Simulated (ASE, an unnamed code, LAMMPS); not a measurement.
# Random diamond-structure alloy of Si and Ge (64 atoms): geometry optimisation

Wanted: the relaxed structure of random diamond-structure alloy of Si and Ge (64 atoms) and its electronic structure.

Program: the unnamed code. Level of theory: Kohn-Sham DFT, PBE, PAW (set soft_2), plane waves. Results are calculated unless marked as measured.

**1. Set-up**

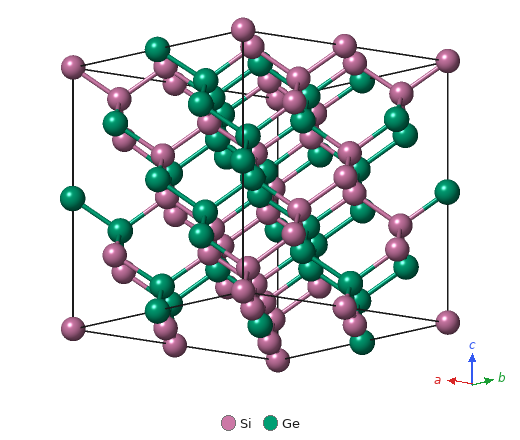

Start, viewed from a free direction; silicon pink, germanium teal. Bonds to atoms that aren't drawn are left out. Some periodic images of atoms are drawn too.

The cell holds 64 atoms: 33 Si and 31 Ge. Its edges and angles: a = 11.082 Å, b = 11.082 Å, c = 11.082 Å, α = 90.0°, β = 90.0°, γ = 90.0°. It derives from Si (diamond-structure) and Ge, repeated 2×2×2. Diamond-structure Si, 2 x 2 x 2 conventional cells, 31 of 64 Si sites given to Ge at random (x = 0.484), lattice by Vegard's rule (a = 5.541 Å); minimised with a classical potential.

Limits known from the start: The host structure and its lattice constant were typed by rule, without a check against the phase diagram. Sampling is at Γ alone, for a cell whose shortest periodic width is 11 Å.

**2. The classical run that made the cell**

A minimisation with a classical potential prepares the built cell.

This step: classical potential: Tersoff (Phys. Rev. B 39, 5566 (1989)) (LAMMPS stable Jul 2025 - Update 4).

in.lammps

```
units metal
atom_style atomic
boundary p p p
atom_modify map array
read_data structure.data
pair_style tersoff
pair_coeff * * SiCGe.tersoff Ge Si(D)
thermo_style custom step temp pe press lx ly lz fmax
thermo 200
min_style cg
minimize 0 1e-4 3000 30000
write_data relaxed.data nocoeff
```

Command:

```console
$ lmp -in in.lammps -log log.lammps -screen none -nocite
```

Numbers of over 12 decimals in the logs are rounded to 6 here.

Log:

```text
LAMMPS (22 Jul 2025 - Update 4)
  64 atoms
   Step          Temp          PotEng         Press            Lx             Ly             Lz            Fmax     
         0   0             -271.1696      -845.8716       11.082         11.082         11.082         0.52301798   
        15   0             -271.66085     -1250.1234      11.082         11.082         11.082         1.6506854e-05
15 steps with 64 atoms
Minimization stats:
  Stopping criterion = force tolerance
  Energy initial, next-to-last, final = 
     -271.169597386948  -271.660847001919  -271.660847002842
  Force two-norm initial, final = 3.6828103 8.8812535e-05
  Force max component initial, final = 0.52301798 1.6506854e-05
  Iterations, force evaluations = 15 30
```

**3. Single point at the start**

A single point comes first, to see the forces before anything moves.

input.yaml

```yaml
crystal:
  lattice:
    - [11.082, 0.0, 0.0]
    - [0.0, 11.082, 0.0]
    - [0.0, 0.0, 11.082]
  atoms:
    - { symbol: Si, position: [0.99986, 0.00077, 0.00114] }
    - { symbol: Si, position: [0.12467, 0.12414, 0.12452] }
    - { symbol: Si, position: [0.00099, 0.24667, 0.2473] }
    - { symbol: Ge, position: [0.12489, 0.3697, 0.37452] }
    - { symbol: Si, position: [0.2486, 0.00279, 0.25047] }
    - { symbol: Si, position: [0.37333, 0.12268, 0.3763] }
    - { symbol: Si, position: [0.24792, 0.25008, 0.00258] }
    - { symbol: Si, position: [0.37433, 0.37226, 0.12411] }
    - { symbol: Ge, position: [0.00275, 0.00123, 0.49943] }
    - { symbol: Si, position: [0.12609, 0.12637, 0.62441] }
    - { symbol: Ge, position: [0.9995, 0.24914, 0.75061] }
    - { symbol: Si, position: [0.12756, 0.37308, 0.87517] }
    - { symbol: Ge, position: [0.24863, 0.99862, 0.74895] }
    - { symbol: Ge, position: [0.37408, 0.12431, 0.87846] }
    - { symbol: Si, position: [0.25019, 0.24542, 0.49972] }
    - { symbol: Ge, position: [0.37199, 0.37383, 0.62461] }
    - { symbol: Ge, position: [0.00052, 0.49784, 0.99823] }
    - { symbol: Ge, position: [0.1261, 0.62714, 0.12278] }
    - { symbol: Ge, position: [0.99975, 0.75448, 0.24911] }
    - { symbol: Si, position: [0.12849, 0.87665, 0.37449] }
    - { symbol: Ge, position: [0.25137, 0.49834, 0.24883] }
    - { symbol: Ge, position: [0.3753, 0.62709, 0.37622] }
    - { symbol: Si, position: [0.24855, 0.75349, 0.99813] }
    - { symbol: Ge, position: [0.37345, 0.87782, 0.12353] }
    - { symbol: Ge, position: [0.99828, 0.49744, 0.50123] }
    - { symbol: Ge, position: [0.12773, 0.62565, 0.62536] }
    - { symbol: Ge, position: [0.00114, 0.75214, 0.75278] }
    - { symbol: Si, position: [0.12395, 0.87723, 0.87864] }
    - { symbol: Si, position: [0.24865, 0.49799, 0.7518] }
    - { symbol: Ge, position: [0.37269, 0.62604, 0.8751] }
    - { symbol: Si, position: [0.25059, 0.75373, 0.49964] }
    - { symbol: Si, position: [0.37564, 0.87598, 0.62169] }
    - { symbol: Si, position: [0.50168, 0.99856, 0.99869] }
    - { symbol: Ge, position: [0.62656, 0.12267, 0.12376] }
    - { symbol: Ge, position: [0.49902, 0.24935, 0.25185] }
    - { symbol: Si, position: [0.62739, 0.37468, 0.37471] }
    - { symbol: Si, position: [0.75006, 0.99739, 0.24962] }
    - { symbol: Ge, position: [0.87365, 0.1259, 0.37284] }
    - { symbol: Si, position: [0.7525, 0.24661, 0.99849] }
    - { symbol: Ge, position: [0.87372, 0.37204, 0.12583] }
    - { symbol: Si, position: [0.49845, 0.99898, 0.49754] }
    - { symbol: Ge, position: [0.6265, 0.12269, 0.62276] }
    - { symbol: Ge, position: [0.50019, 0.24898, 0.75026] }
    - { symbol: Ge, position: [0.62882, 0.3747, 0.87529] }
    - { symbol: Si, position: [0.75001, 0.00089, 0.75421] }
    - { symbol: Si, position: [0.87546, 0.12252, 0.87687] }
    - { symbol: Si, position: [0.75016, 0.2522, 0.49916] }
    - { symbol: Si, position: [0.87159, 0.37385, 0.62601] }
    - { symbol: Ge, position: [0.50087, 0.50025, 0.00313] }
    - { symbol: Si, position: [0.62837, 0.62595, 0.12562] }
    - { symbol: Ge, position: [0.50298, 0.75191, 0.24919] }
    - { symbol: Si, position: [0.62453, 0.87892, 0.37464] }
    - { symbol: Si, position: [0.74717, 0.49861, 0.24885] }
    - { symbol: Ge, position: [0.87251, 0.62424, 0.37303] }
    - { symbol: Si, position: [0.74832, 0.75261, 0.00196] }
    - { symbol: Si, position: [0.87337, 0.87787, 0.12287] }
    - { symbol: Ge, position: [0.5029, 0.49956, 0.50067] }
    - { symbol: Si, position: [0.6261, 0.6241, 0.62689] }
    - { symbol: Ge, position: [0.50167, 0.75259, 0.74878] }
    - { symbol: Si, position: [0.62669, 0.87664, 0.87673] }
    - { symbol: Si, position: [0.74993, 0.50009, 0.74725] }
    - { symbol: Ge, position: [0.87113, 0.6255, 0.87535] }
    - { symbol: Ge, position: [0.74636, 0.75136, 0.50028] }
    - { symbol: Ge, position: [0.87379, 0.87766, 0.627] }
kpoints:
  mp_grid: { grid: [1, 1, 1] }
hamiltonian:
  xc: pbe
scf:
  occupations: { method: fermi_dirac, width: 0.05 }
output:
  forces: true
  stress: true
  populations: intrinsic
  dos:
    method: { smearing: { sigma: 0.1 } }
    de: 0.1
    projected: { site_lists: { Ge: [Ge], Si: [Si] } }
  eigenvalues: true
```

Command:

```console
$ dft run input.yaml --threads 4 --pin off --max-ram 8192MiB --backend cpu --events-out ev --progress --plain --runs-dir out
```

Log:

```text
Engine: dft, x86_64-unknown-linux-gnu
Pseudopotentials: kind: paw
Pseudopotential: Si, paw, valence charge 4, recommended cutoff 420 eV (normal), Si.paw
Pseudopotential: Ge, paw, valence charge 14, recommended cutoff 420 eV (normal), Ge.paw
[... 5 lines on functional and potentials left out ...]
Crystal: 64 atoms, lattice volume = 1360.988 Å³
Basis set: ecut = 420 eV, 26745 PW (Γ), exchange–correlation on 150×150×150 points (8 copies of the dense FFT grid, shifted against one another)
Bands: 347, of which v1, the nominal top of the filled ones, is band 283 counted from 1 (282 counted from 0)
Symmetry: 1 space group operations
Space group: P1 (ITA 1), of the structure as read, at distance tolerance 1.1e-4 Å
k-points: 1
[... 5 lines on functional and potentials left out ...]
Initial density: superposition of atomic densities (neutral atoms: chi_scale 0, normalization atom), corrected by the library's trained network
Initial wavefunctions: pseudopotential atomic-orbital guess
Functional: x = pbe(κ = 0.804, μ = 0.219515), c = pbe(β = 0.066725)
SCF iter   1: F=—  HF=-154117.128113 eV  |F-HF|=—  |Δ(HF+E_count)|=         —  Δρ=2.29e-3  dr2=1.23e-1  ethr=1.77e-3  ⟨swp⟩=6.0  Hψ=1227  notcnv=0  defer=29
preconditioner: auto → Resta (q_TF=auto, 2.357 Å⁻¹)  ε∞=5.0  [insulator: Δε(μ)=0.438 eV  Ē_g=8.077 eV  σ=0.050 eV  W_gap=0.97  n_scr=304 (ndim 8)  ℏωp=16.1 eV  f_vac=0.003  D(μ)=1.66/eV (n_scr^D=0)  ε∞_Penn≈5.0]
SCF iter   2: F=—  HF=-154117.096502 eV  |F-HF|=—  |Δ(HF+E_count)|=   3.16e-2  Δρ=1.32e-3  dr2=3.60e-2  ethr=2.17e-5  ⟨swp⟩=2.0  Hψ=683  notcnv=0  defer=32
SCF iter   3: F=—  HF=-154117.094799 eV  |F-HF|=—  |Δ(HF+E_count)|=   1.70e-3  Δρ=7.28e-4  dr2=8.45e-3  ethr=6.35e-6  ⟨swp⟩=2.0  Hψ=589  notcnv=0  defer=32
SCF iter   4: F=—  HF=-154117.089872 eV  |F-HF|=—  |Δ(HF+E_count)|=   4.93e-3  Δρ=1.99e-4  dr2=8.24e-4  ethr=1.49e-6  ⟨swp⟩=2.0  Hψ=589  notcnv=0  defer=32
SCF iter   5: F=—  HF=-154117.090408 eV  |F-HF|=—  |Δ(HF+E_count)|=   5.36e-4  Δρ=6.77e-5  dr2=6.56e-5  ethr=1.46e-7  ⟨swp⟩=2.0  Hψ=594  notcnv=0  defer=32
SCF iter   6: F=—  HF=-154117.089838 eV  |F-HF|=—  |Δ(HF+E_count)|=   5.70e-4  Δρ=1.45e-5  dr2=2.71e-6  ethr=1.16e-8  ⟨swp⟩=2.0  Hψ=439  notcnv=0  defer=32
SCF iter   7: F=—  HF=-154117.089843 eV  |F-HF|=—  |Δ(HF+E_count)|=   4.35e-6  Δρ=4.64e-6  dr2=2.69e-7  ethr=4.78e-10  ⟨swp⟩=2.0  Hψ=594  notcnv=0  defer=32
SCF iter   8: F=-154117.089843 eV  HF=-154117.089843 eV  |F-HF|=1.93e-8  |Δ(HF+E_count)|=   2.07e-7  Δρ=1.59e-6  dr2=3.44e-8  ethr=1.77e-11  ⟨swp⟩=16.0  Hψ=1513  notcnv=0
SCF 1 converged in 8 iterations: F = -154117.089843 eV  dr2 = 3.44e-8
  greatest PAW one-centre occupation: 0.998 electrons in one spin orbital (limit 2), on the Ge atom at site 42 (counted from 0), in its partial waves of l = 2
SCF converged after 8 iterations
Free energy (F): -154117.089843 eV
Harris-Foulkes:  -154117.089843 eV  (|F-HF|=1.93e-8)
Internal energy: -154117.063742 eV  (E = F + TS)
E sigma→0 (E₀):  -154117.076792 eV
Entropy (-TS):   -0.026101 eV (-0.408 meV/atom)
Fermi energy:    7.739252 eV
--- Per-component energies (eV) ---
  E_band       = -4667.162092
  E_kinetic    = 4811.527751
  E_local      = -91272.422206  (includes V_loc(G=0)·N_el)
  E_nonlocal   = 13852.692707
  E_hartree    = 40663.229448
  E_xc         = -4165.652857
  E_vxc        = -3549.469730  (∫ρ·V_xc dr)
  E_paw        = -79566.656360  (= ΣΔE_a)
  E_vpaw       = -9835.957257  (= ΣTr[D̂ρ^β])
  E_aug_tail   = 0.009259  (compensation charges beyond the density's cutoff)
  E_ewald      = -38439.791482
  E_smearing   = -0.026101  (= −TS)
  E_closure    = 0.000000  (closes the sum)
  Σ components = -154117.089843   (vs F -154117.089843, Δ=0.00e0)
--- Forces (eV/Å), atoms counted from 1 ---
  atom   1  Si    -0.02331766    -0.02349976    -0.00732723
  atom   2  Si    -0.04686836     0.06687801     0.06052822
  atom   3  Si     0.01140504    -0.02725213    -0.02729452
  atom   4  Ge     0.02179058    -0.16634112    -0.01451219
  atom   5  Si    -0.00557803    -0.02535192     0.05887063
  atom   6  Si    -0.08229457    -0.02525295     0.05509548
  atom   7  Si     0.02592624     0.04545172    -0.01154106
  atom   8  Si    -0.07334303     0.00136021    -0.00208079
  atom   9  Ge     0.16008023     0.00832987     0.00389558
  atom  10  Si     0.06651949     0.00348887    -0.08091766
  atom  11  Ge     0.01216705     0.02204064    -0.03057556
  atom  12  Si     0.04263684     0.04390322     0.02904241
  atom  13  Ge    -0.06478017    -0.04805702    -0.06439152
  atom  14  Ge     0.01030963    -0.00283588     0.13506675
[...]
atom  63  Ge    -0.14541977     0.00209148     0.03082913
  atom  64  Ge    -0.05675749     0.05631368     0.08509102
  max |Σ_I F_I| component: 8.47e-6 eV/Å
--- Stress (GPa, compression-positive) ---
        2.865135      -0.000789       0.009839
       -0.000789       2.907019       0.005065
        0.009839       0.005065       2.918114
  P = ⅓ Tr σ = 2.8968 GPa (28.968 kbar)
--- Band table (eV) ---
  k-point 0: bands = ["-17.0458", "-17.0376", "-17.0323", "-17.0281", [... 331 levels ...], "11.8403", "11.8597", "11.8815", "11.9102", "11.9331", "11.9742", "11.9916", "12.0115", "12.0303", "12.0645", "12.0704", "12.0916"]
--- intrinsic populations: 64 sites ---
  site symbol       q [e]
     0     Si      4.0029
     1     Si      4.0022
     2     Si      3.9416
[...]
63     Ge     14.0187
  spilling = -0.000000 (of n_electrons = 566.000000)
```

Wall time 12 s (4 threads of Intel Xeon Platinum 8488C (Sapphire Rapids), shared host); peak memory 1.7 GiB; 40 s of CPU time.

Read from the output:

```yaml
free_energy: -154117.0898 eV
free_energy_per_atom: -2408.0795 eV/atom
scf_cycles: 8
pressure: 2.897 GPa
r_m_s_force_component: 0.05821 eV/Å
longest_force: 0.1684 eV/Å
fermi_energy: 7.739 eV
spacing_of_highest_filled_and_lowest_empty_level: 0.4262 eV
levels_partly_filled_by_over_2_per_cent: 1
```

The r.m.s. force component of 0.058 eV/Å and the pressure of 2.9 GPa set the starting point.

Length of the force by element:

```
element  coordination  atoms  mean length of the force (eV/Å)  spread   least   most
     Ge           all     31                            0.121  0.0327   0.023  0.168
     Si           all     33                           0.0654  0.0245  0.0082  0.105
```

**4. Cell and atoms relaxed**

Cell and atoms are freed together, to release stress as well as forces.

input.yaml, the sections that differ from step 3:

```yaml
output:
  forces: true
relax:
  f_tol: 0.05
  max_steps: 200
  cell: {}
# crystal, kpoints, hamiltonian, scf: as in step 3
```

Log:

```text
[...]
Crystal: 64 atoms, lattice volume = 1360.988 Å³
Basis set: ecut = 420 eV, 26745 PW (Γ), exchange–correlation on 150×150×150 points (8 copies of the dense FFT grid, shifted against one another)
Bands: 347, of which v1, the nominal top of the filled ones, is band 283 counted from 1 (282 counted from 0)
Symmetry: 1 space group operations
[...]
k-points: 1
[...]
SCF iter   1: F=—  HF=-154117.128113 eV  |F-HF|=—  |Δ(HF+E_count)|=         —  Δρ=2.29e-3  dr2=1.23e-1  ethr=1.77e-3  ⟨swp⟩=6.0  Hψ=1227  notcnv=0  defer=29
[...]
SCF iter   8: F=-154117.089843 eV  HF=-154117.089843 eV  |F-HF|=1.94e-8  |Δ(HF+E_count)|=   2.07e-7  Δρ=1.59e-6  dr2=3.44e-8  ethr=1.77e-11  ⟨swp⟩=4.0  Hψ=1045  notcnv=0
SCF 1 converged in 8 iterations: F = -154117.089843 eV  dr2 = 3.44e-8
[...]
relax step   1: F+E_penalty+E_count = -154117.08984276 eV  Δ(F+E_penalty+E_count) = +0.000e0 eV  max|allowed force component| = 1.663e-1 eV/Å  Δτ_max = 0.0000 Å  P = +2.897 GPa  Ω = 1360.988 Å³  (8 SCF iters, dr2 threshold 1.00e-7 eV, accepted)
[...]
relax step   2: F+E_penalty+E_count = -154117.52834776 eV  Δ(F+E_penalty+E_count) = -4.385e-1 eV  max|allowed force component| = 4.136e-2 eV/Å  Δτ_max = 0.0244 Å  P = +0.259 GPa  Ω = 1404.724 Å³  energy of the carried Pulay correction = -6.047e-3 eV  (6 SCF iters, dr2 threshold 6.40e-6 eV, accepted)
[...]
relax step   3: F+E_penalty+E_count = -154117.53302810 eV  Δ(F+E_penalty+E_count) = -4.680e-3 eV  max|allowed force component| = 1.421e-2 eV/Å  Δτ_max = 0.0065 Å  P = +0.005 GPa  Ω = 1409.439 Å³  energy of the carried Pulay correction = -6.687e-3 eV  (6 SCF iters, dr2 threshold 2.21e-7 eV, accepted)
[...]
relax step   4: F+E_penalty+E_count = -154117.53376074 eV  Δ(F+E_penalty+E_count) = -7.326e-4 eV  max|allowed force component| = 1.340e-3 eV/Å  Δτ_max = 0.0023 Å  P = -0.001 GPa  Ω = 1409.523 Å³  energy of the carried Pulay correction = -6.699e-3 eV  (6 SCF iters, dr2 threshold 1.64e-8 eV, accepted)
[...]
relax step   5: F+E_penalty+E_count = -154117.54080125 eV  Δ(F+E_penalty+E_count) = -7.041e-3 eV  max|allowed force component| = 1.403e-3 eV/Å  Δτ_max = 0.0000 Å  P = +0.005 GPa  Ω = 1409.523 Å³  stress off target by 6.79e-3 GPa  SCF on the basis re-selected at this cell (its energy is not comparable with the rows above)  (9 SCF iters)
basis re-selected at this cell: Δ(F+E_penalty+E_count) = -7.041e-3 eV, ΔP = +0.006 GPa vs the last step (what re-selecting the basis moved, of the pressure what is left beyond the Pulay correction that the steps carried, after the strain that the cell walked since its last selection, [...]
SCF converged after 9 iterations
Free energy (F): -154117.540801 eV
[...]
Internal energy: -154117.507223 eV  (E = F + TS)
E sigma→0 (E₀):  -154117.524012 eV
Entropy (-TS):   -0.033578 eV (-0.525 meV/atom)
Fermi energy:    7.308731 eV
[...]
--- Forces (eV/Å), atoms counted from 1 ---
  atom   1  Si    -0.00003768     0.00005362     0.00018145
  atom   2  Si    -0.00001001     0.00014745    -0.00005602
  atom   3  Si     0.00062005     0.00021704     0.00004862
  atom   4  Ge     0.00057657    -0.00024832     0.00008554
  atom   5  Si    -0.00030763     0.00002945    -0.00076161
  atom   6  Si    -0.00096612    -0.00061496     0.00049186
  atom   7  Si     0.00010045    -0.00003955    -0.00013922
  atom   8  Si    -0.00012383     0.00001484     0.00017043
  atom   9  Ge     0.00078763    -0.00001827     0.00009554
  atom  10  Si     0.00050292    -0.00085645     0.00017708
  atom  11  Ge     0.00033725    -0.00016766     0.00003807
  atom  12  Si     0.00003992     0.00003479     0.00067810
  atom  13  Ge    -0.00039842     0.00020796    -0.00050346
  atom  14  Ge    -0.00065898    -0.00033492     0.00012818
[...]
atom  63  Ge    -0.00059339     0.00037023     0.00080490
  atom  64  Ge    -0.00049749     0.00041603     0.00060263
  max |Σ_I F_I| component: 4.66e-7 eV/Å
--- Stress (GPa, compression-positive) ---
        0.006701       0.000211       0.000383
        0.000211       0.005205      -0.000070
        0.000383      -0.000070       0.004385
  P = ⅓ Tr σ = 0.0054 GPa (0.054 kbar)
--- Relaxed structure (4 steps of the walk, 4 accepted, 1 SCFs on fresh bases) ---
  F+E_penalty+E_count = -154117.54080125 eV   max|allowed force component| = 1.403e-3 eV/Å   (the final SCF, on the basis selected at the relaxed cell)
  cell:  # Å, volume = 1409.5227 Å³
    - [11.208482, -0.000108366, 0.000747801]
    - [-0.000108366, 11.213300, 0.00293306]
    - [0.000747801, 0.00293306, 11.214810]
  atoms:
    - { symbol: Si, position: [0.999246, 0.000753146, 0.00149898] }
    - { symbol: Si, position: [0.124014, 0.124553, 0.124932] }
    - { symbol: Si, position: [0.000725377, 0.246152, 0.247040] }
    - { symbol: Ge, position: [0.125007, 0.367820, 0.374311] }
[...]
- { symbol: Ge, position: [0.873890, 0.878309, 0.628266] }
```

Run time: 34 s. Hardware: 4 threads; peak memory 1.7 GiB.

Relaxation path:

```
step  energy less that of the first step (eV)  largest force component (eV/Å)  pressure (GPa)  volume (Å³)
   1                                   0.0000                          0.1663            2.90      1360.99
   2                                  -0.4385                          0.0414            0.26      1404.72
   3                                  -0.4432                          0.0142            0.00      1409.44
   4                                  -0.4439                          0.0013            0.00      1409.52
  5*                                  -0.4510                          0.0014            0.01      1409.52
```

Relaxation steps marked * repeat the geometry before them on a plane-wave basis chosen anew for their cell, so energy and pressure can jump there.

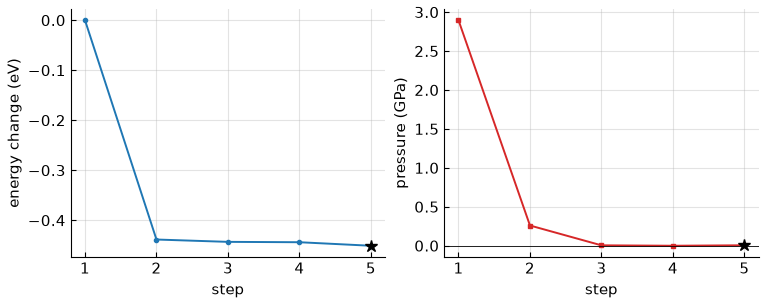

Energy and pressure along the relaxation. Stars mark steps on a basis chosen anew.

```
     cell as run  before   after  change
           a (Å)  11.082  11.208  +1.1 %
           b (Å)  11.082  11.213  +1.2 %
           c (Å)  11.082  11.215  +1.2 %
           α (°)   90.00   89.97  -0.0 %
volume (Å³/atom)   21.27   22.02  +3.6 %
```

The atoms that moved most (Å, as changes of fractional coordinates times the final cell):

```
atom      dx      dy      dz  length
 Ge4   0.001  -0.021  -0.002   0.021
Ge27   0.006   0.004   0.014   0.016
Ge64   0.001   0.007   0.014   0.016
Ge30  -0.015   0.001   0.000   0.015
Ge44   0.014  -0.002  -0.003   0.015
Ge63  -0.011   0.006   0.007   0.014
Ge18   0.006   0.008  -0.009   0.014
Si32   0.004  -0.001  -0.012   0.013
```

The relaxation changed the energy by -7.05 meV/atom, and atoms moved by 0.01 Å r.m.s., 0.021 Å at most.

(Continued in part 2 of 2.)

[Logs are printed without paths, hosts, clocks, repeated set-up lines and the standing remarks that a program may print on its own settings, such as how far it seeks lower states.]

[Hosts, paths, dates, database ids (printed as entryN), source tags and the programs' standing remarks are cut or masked in the printed files.]
